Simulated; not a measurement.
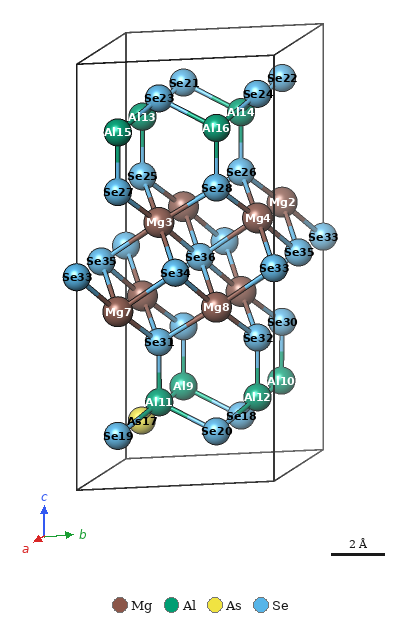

The structure as given in the input (ball-and-stick view of the cell of the calculation, seen slightly off an axis; atoms are numbered from 1 in the order of the input).

## Run report: Mg₈Al₈AsSe₁₉, geometry relaxation (part 1 of 3)

System: Mg₈Al₈AsSe₁₉ (defect cell, 36 atoms in the cell).
Method: DFT PBE, scalar-relativistic, plane waves, PAW, spin-polarised.

The structure derives from a Materials Project entry. Figures and captions count atoms from 1; the log counts them from 0 in places.

## What the program printed
```
settings of this run that can trade accuracy for cost: output.eigenvalues: false. Do not mix this run's numbers with those of runs without the same settings; the input reference describes each key
Engine: dft, aarch64-unknown-linux-gnu
Pseudopotentials: kind: paw
Pseudopotential: Mg, paw, valence charge 10, recommended cutoff 420 eV (normal), Mg.paw
Pseudopotential: Al, paw, valence charge 3, recommended cutoff 420 eV (normal), Al.paw
Pseudopotential: As, paw, valence charge 15, recommended cutoff 420 eV (normal), As.paw
Pseudopotential: Se, paw, valence charge 16, recommended cutoff 420 eV (normal), Se.paw
Functional definition: PBE
  parameter kappa = 0.804
  parameter beta = 0.06672455060314922
  exchange = pbe_x(kappa = kappa, mu = beta*pi^2/3)
  correlation = pbe_c(beta = beta)
Crystal: 36 atoms, lattice volume = 855.123 Å³
Basis set: ecut = 420 eV, 16645 PW (Γ), exchange–correlation on 108×108×240 points (8 copies of the dense FFT grid, shifted against one another)
Bands: 255, of which v1, the nominal top of the filled ones, is band 212 counted from 1 (211 counted from 0)
Symmetry: 1 space group operations
Space group: P1 (ITA 1), of the structure as read, at distance tolerance 9.5e-5 Å
Magnetic group: BNS 1.1 (UNI 1), of the structure as read, at distance tolerance 9.5e-5 Å
k-points: 5 of 9 (time reversal used)
Non-local potential: Mg, projectors of the file, l = 0: 3, l = 1: 2, l = 2: 1
Non-local potential: Al, projectors of the file, l = 0: 2, l = 1: 2, l = 2: 1
Non-local potential: As, projectors of the file, l = 0: 2, l = 1: 2, l = 2: 3, l = 3: 1
Non-local potential: Se, projectors of the file, l = 0: 2, l = 1: 2, l = 2: 3, l = 3: 1
PAW form: soft (Blöchl's): semilocal exchange-correlation on the pseudo side does not see the compensation charge
PAW one-centre angular grid: Mg, 110 points (default); XC on 64 Gauss nodes
PAW one-centre angular grid: Al, 110 points (default); XC on 64 Gauss nodes
PAW one-centre angular grid: As, 590 points (default); XC on 64 Gauss nodes
PAW one-centre angular grid: Se, 590 points (default); XC on 64 Gauss nodes
Initial density: superposition of atomic densities (chi_scale 0.1, normalization cell, long waves of neutral atoms (reshape's long-wave potential 2.56 eV rms, cloud 2.61 Å wide))
Starting moments: Σ|m| = 2 μB on 4 of 36 sites
Initial wavefunctions: pseudopotential atomic-orbital guess
Functional: x = pbe(κ = 0.804, μ = 0.2195149727645171), c = pbe(β = 0.06672455060314922)
SCF iter   1: F=—  HF=-128498.195089 eV  |F-HF|=—  |Δ(HF+E_count)|=         —  Δρ=2.21e-2 (↑2.03e-2 ↓2.21e-2)  dr2=1.77e1  dr2_m=3.64e-1  M=0.107 μB ∫|m|=0.376 μB  β_m=0.30  ethr=3.10e-3  ⟨swp⟩=6.2  Hψ=10249  notcnv=0  defer=64
preconditioner: auto → Kerker (q_TF=auto, 2.426 Å⁻¹)  [metal: Δε(μ)=0.001 eV  Ē_g=9.714 eV  σ=0.050 eV  W_gap=0.02  n_scr=186 (ndim 8)  ℏωp=16.0 eV  f_vac=0.054  D(μ)=15.67/eV (n_scr^D=92)]
spin=Collinear: Kerker preconditioning applied to the charge; magnetization (m = ρ↑ − ρ↓) channel mixes plain (no charge-response kernel on spin).
SCF iter   2: F=—  HF=-128496.572641 eV  |F-HF|=—  |Δ(HF+E_count)|=    1.62e0  Δρ=1.64e-2 (↑1.50e-2 ↓1.64e-2)  dr2=1.19e1  dr2_m=1.79e-1  M=0.090 μB ∫|m|=0.301 μB  β_m=0.30  ethr=3.10e-3  ⟨swp⟩=2.0  Hψ=3002  notcnv=0  defer=367
SCF iter   3: F=—  HF=-128494.543612 eV  |F-HF|=—  |Δ(HF+E_count)|=    2.03e0  Δρ=7.63e-3 (↑5.75e-3 ↓7.63e-3)  dr2=5.20e0  dr2_m=1.05e-1  M=0.714 μB ∫|m|=0.836 μB  β_m=0.30  ethr=2.82e-3  ⟨swp⟩=3.0  Hψ=6137  notcnv=0  defer=367
SCF iter   4: F=—  HF=-128494.462994 eV  |F-HF|=—  |Δ(HF+E_count)|=   8.06e-2  Δρ=6.85e-3 (↑4.75e-3 ↓6.85e-3)  dr2=4.85e0  dr2_m=7.60e-2  M=0.989 μB ∫|m|=1.083 μB  β_m=0.30  ethr=1.23e-3  ⟨swp⟩=1.0  Hψ=2484  notcnv=0  defer=368
SCF iter   5: F=—  HF=-128494.126054 eV  |F-HF|=—  |Δ(HF+E_count)|=   3.37e-1  Δρ=5.07e-3 (↑3.29e-3 ↓5.07e-3)  dr2=1.77e0  dr2_m=3.83e-2  M=0.135 μB ∫|m|=0.225 μB  β_m=0.30  ethr=1.15e-3  ⟨swp⟩=3.2  Hψ=3148  notcnv=0  defer=368
SCF iter   6: F=—  HF=-128494.017178 eV  |F-HF|=—  |Δ(HF+E_count)|=   1.09e-1  Δρ=3.63e-3 (↑2.80e-3 ↓3.63e-3)  dr2=1.25e0  dr2_m=1.54e-2  M=0.210 μB ∫|m|=0.266 μB  β_m=0.30  ethr=4.18e-4  ⟨swp⟩=1.5  Hψ=2963  notcnv=0  defer=360
SCF iter   7: F=—  HF=-128494.204502 eV  |F-HF|=—  |Δ(HF+E_count)|=   1.87e-1  Δρ=6.29e-3 (↑2.72e-3 ↓6.29e-3)  dr2=2.92e0  dr2_m=4.49e-2  M=0.969 μB ∫|m|=1.020 μB  β_m=0.30  ethr=2.96e-4  ⟨swp⟩=3.6  Hψ=3203  notcnv=0  defer=360
SCF iter   8: F=—  HF=-128493.970429 eV  |F-HF|=—  |Δ(HF+E_count)|=   2.34e-1  Δρ=4.64e-3 (↑1.99e-3 ↓4.64e-3)  dr2=1.92e0  dr2_m=2.74e-2  M=1.000 μB ∫|m|=1.054 μB  β_m=0.30  ethr=2.96e-4  ⟨swp⟩=2.6  Hψ=3817  notcnv=0  defer=344
SCF iter   9: F=—  HF=-128493.812485 eV  |F-HF|=—  |Δ(HF+E_count)|=   1.58e-1  Δρ=1.85e-3 (↑1.28e-3 ↓1.85e-3)  dr2=6.26e-1  dr2_m=5.95e-3  M=0.879 μB ∫|m|=0.926 μB  β_m=0.30  ethr=2.96e-4  ⟨swp⟩=2.6  Hψ=2900  notcnv=0  defer=344
SCF iter  10: F=—  HF=-128493.857156 eV  |F-HF|=—  |Δ(HF+E_count)|=   4.47e-2  Δρ=3.10e-3 (↑1.55e-3 ↓3.10e-3)  dr2=8.73e-1  dr2_m=9.20e-3  M=0.990 μB ∫|m|=1.046 μB  β_m=0.30  ethr=1.48e-4  ⟨swp⟩=2.6  Hψ=3521  notcnv=0  defer=349
SCF iter  11: F=—  HF=-128493.786360 eV  |F-HF|=—  |Δ(HF+E_count)|=   7.08e-2  Δρ=1.49e-3 (↑1.15e-3 ↓1.49e-3)  dr2=2.49e-1  dr2_m=1.22e-3  M=0.875 μB ∫|m|=0.932 μB  β_m=0.30  ethr=1.48e-4  ⟨swp⟩=2.0  Hψ=3043  notcnv=0  defer=354
SCF iter  12: F=—  HF=-128493.786148 eV  |F-HF|=—  |Δ(HF+E_count)|=   2.11e-4  Δρ=2.72e-3 (↑6.84e-4 ↓2.72e-3)  dr2=3.24e-1  dr2_m=1.78e-2  M=0.395 μB ∫|m|=0.471 μB  β_m=0.30  ethr=5.89e-5  ⟨swp⟩=2.0  Hψ=4380  notcnv=0  defer=354
SCF iter  13: F=—  HF=-128493.779557 eV  |F-HF|=—  |Δ(HF+E_count)|=   6.59e-3  Δρ=5.42e-4 (↑5.42e-4 ↓4.85e-4)  dr2=2.78e-2  dr2_m=2.02e-4  M=0.679 μB ∫|m|=0.727 μB  β_m=0.30  ethr=5.89e-5  ⟨swp⟩=2.0  Hψ=3388  notcnv=0  defer=354
SCF iter  14: F=—  HF=-128493.782572 eV  |F-HF|=—  |Δ(HF+E_count)|=   3.02e-3  Δρ=9.97e-4 (↑3.22e-4 ↓9.97e-4)  dr2=5.04e-2  dr2_m=2.98e-3  M=0.526 μB ∫|m|=0.577 μB  β_m=0.30  ethr=6.56e-6  ⟨swp⟩=2.0  Hψ=3329  notcnv=0  defer=356
Mixer restart at iter 14: flushing history
spin-set hold released at iteration 14 (site moments contracting): the magnetisation degrees of freedom join the quasi-Newton model from the next iteration; the mixer history was flushed
SCF iter  15: F=—  HF=-128493.783182 eV  |F-HF|=—  |Δ(HF+E_count)|=   6.10e-4  Δρ=7.34e-4 (↑2.27e-4 ↓7.34e-4)  dr2=3.76e-2  dr2_m=1.54e-3  M=0.529 μB ∫|m|=0.575 μB  β_m=0.65  ethr=6.56e-6  ⟨swp⟩=2.0  Hψ=2727  notcnv=0  defer=356
SCF iter  16: F=—  HF=-128493.782935 eV  |F-HF|=—  |Δ(HF+E_count)|=   2.47e-4  Δρ=1.40e-4 (↑1.40e-4 ↓1.12e-4)  dr2=1.02e-2  dr2_m=1.42e-5  M=0.546 μB ∫|m|=0.581 μB  β_m=0.63  ethr=6.56e-6  ⟨swp⟩=2.0  Hψ=2919  notcnv=0  defer=356
SCF iter  17: F=—  HF=-128493.782452 eV  |F-HF|=—  |Δ(HF+E_count)|=   4.83e-4  Δρ=4.19e-4 (↑1.31e-4 ↓4.19e-4)  dr2=4.03e-3  dr2_m=4.29e-4  M=0.592 μB ∫|m|=0.625 μB  β_m=0.81  ethr=2.42e-6  ⟨swp⟩=2.0  Hψ=3079  notcnv=0  defer=356
SCF iter  18: F=—  HF=-128493.782785 eV  |F-HF|=—  |Δ(HF+E_count)|=   3.33e-4  Δρ=1.16e-4 (↑6.73e-5 ↓1.16e-4)  dr2=5.40e-3  dr2_m=1.14e-5  M=0.562 μB ∫|m|=0.600 μB  β_m=0.81  ethr=9.53e-7  ⟨swp⟩=2.0  Hψ=3041  notcnv=0  defer=356
SCF iter  19: F=—  HF=-128493.782627 eV  |F-HF|=—  |Δ(HF+E_count)|=   1.58e-4  Δρ=4.79e-5 (↑3.34e-5 ↓4.79e-5)  dr2=1.49e-3  dr2_m=1.84e-6  M=0.581 μB ∫|m|=0.620 μB  β_m=0.74  ethr=9.53e-7  ⟨swp⟩=1.2  Hψ=2674  notcnv=0  defer=356
SCF iter  20: F=—  HF=-128493.782525 eV  |F-HF|=—  |Δ(HF+E_count)|=   1.01e-4  Δρ=2.49e-5 (↑2.18e-5 ↓2.49e-5)  dr2=3.36e-4  dr2_m=2.49e-7  M=0.592 μB ∫|m|=0.631 μB  β_m=0.74  ethr=3.53e-7  ⟨swp⟩=2.0  Hψ=3017  notcnv=0  defer=356
SCF iter  21: F=—  HF=-128493.782484 eV  |F-HF|=—  |Δ(HF+E_count)|=   4.15e-5  Δρ=2.56e-5 (↑1.28e-5 ↓2.56e-5)  dr2=6.90e-5  dr2_m=1.31e-6  M=0.595 μB ∫|m|=0.634 μB  β_m=0.87  ethr=7.95e-8  ⟨swp⟩=2.0  Hψ=3173  notcnv=0  defer=356
SCF iter  22: F=-128493.782473 eV  HF=-128493.782483 eV  |F-HF|=1.00e-5  |Δ(HF+E_count)|=   9.66e-7  Δρ=8.16e-6 (↑6.50e-6 ↓8.16e-6)  dr2=1.20e-5  dr2_m=5.44e-8  M=0.595 μB ∫|m|=0.634 μB  ethr=1.48e-8  ⟨swp⟩=3.1  Hψ=6744  notcnv=0
SCF 1 converged in 22 iterations: F = -128493.782473 eV  dr2 = 1.20e-5
  greatest PAW one-centre occupation: 1.000 electrons in one spin orbital (limit 2), on the Mg atom at site 6 (counted from 0), in its partial waves of l = 0
relax step   1: F+E_penalty+E_count = -128493.78247290 eV  Δ(F+E_penalty+E_count) = +0.000e0 eV  max|allowed force component| = 1.231e0 eV/Å  Δτ_max = 0.0000 Å  (22 SCF iters, dr2 threshold 6.25e-5 eV, accepted)
Initial density: handed on by an earlier stage of this run
Starting moments: Σ|m| = 2 μB on 4 of 36 sites; this step starts from the density that it was given
Initial wavefunctions: those handed on with the density
iter 1 solved again at ethr=2.17e-4 eV; its pass at ethr=3.10e-3 eV (dr2=9.20e-1 eV) is discarded
```

Time and hardware: the run behind this (36 atoms in its input) took 10 min on 4 threads of Arm Neoverse V1, with a peak memory of 4.5 GiB. Command: `dft run input.yaml --threads 4 --pin off --max-ram 10240MiB --backend cpu --events-out ev --progress --plain --runs-dir out`. The host was shared, and the program was a development build.
